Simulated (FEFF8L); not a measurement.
# BaCoSO: extended fine structure at the S K edge

BaCoSO in the orthorhombic space group Cmcm; a = 4.035 Å, b = 12.914 Å and c = 6.180 Å. The EXAFS of the S atoms was computed with FEFF from the structure: scattering paths within 5 Å, amplitude factor 0.9. Left: the oscillations, weighted by k². Right: the size of their Fourier transform over k from 3 to 11.5 1/Å. Ticks at the foot mark the neighbours' distances.

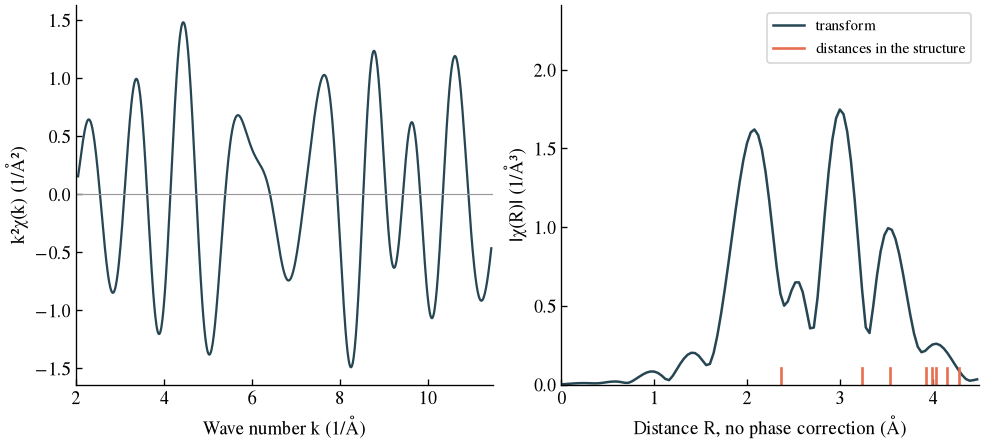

The transform's first clear peak stands at 2.07 Å, 0.29 Å short of the nearest shell (two Co at 2.37 Å): without a phase correction peaks appear at too small a distance. Farther out follow four Ba at 3.24 Å, four O at 3.54 Å and one Ba at 3.93 Å. The highest peak lies at 3.01 Å. The curves are for 10 K; the thermal damping follows a Debye model with 330 K, an assumed value. As all pairs share one Debye temperature, stiff bonds come out too soft and soft ones too stiff. The cell comes from a calculation, not from diffraction.

Wall times in the study that this comes from, which may hold more runs than are used here (FEFF8L, BaCoSO, core hole full), all on 1 thread of Arm Neoverse N1, shared host:

| run | wall time |
| --- | --- |
| EXAFS paths | 2.3 s |
| EXAFS from stored paths | 0.19 s |

Each time is that of one step. Some steps read the files of earlier runs, which need not all be listed here.
